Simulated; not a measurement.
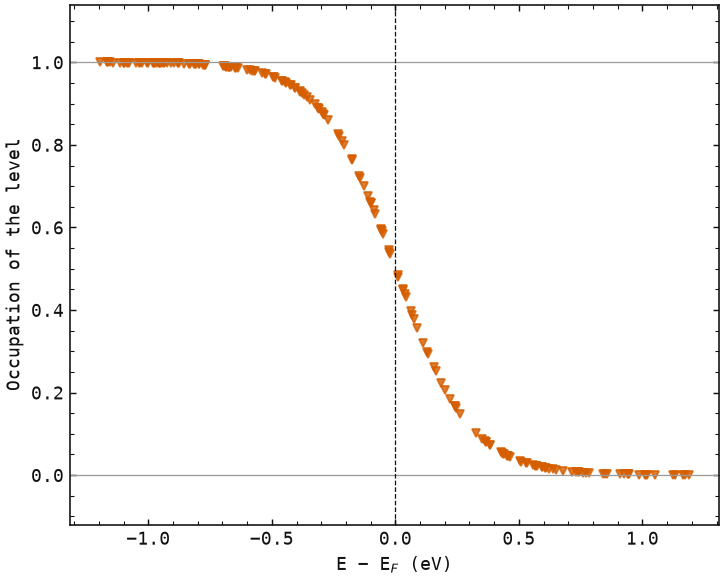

Occupations of the one-electron levels of the k mesh against their energy, from a run on CaGe₂Pd₂, space group I4/mmm, 5 atoms in the cell, with the program.

Q: Which smearing scheme was used (Fermi-Dirac, Gaussian, Methfessel-Paxton or cold), and about what width?

A: Fermi-Dirac smearing with a width of 0.15 eV. The occupations stay between 0 and 1 and have long exponential tails; the slope at the Fermi level is 1/(4 × width).

Time and hardware: the run behind this (5 atoms in its input) took 2.6 min (wall time) on one thread of Arm Neoverse V1. The host was shared, so the time is rough. The program was a development build.
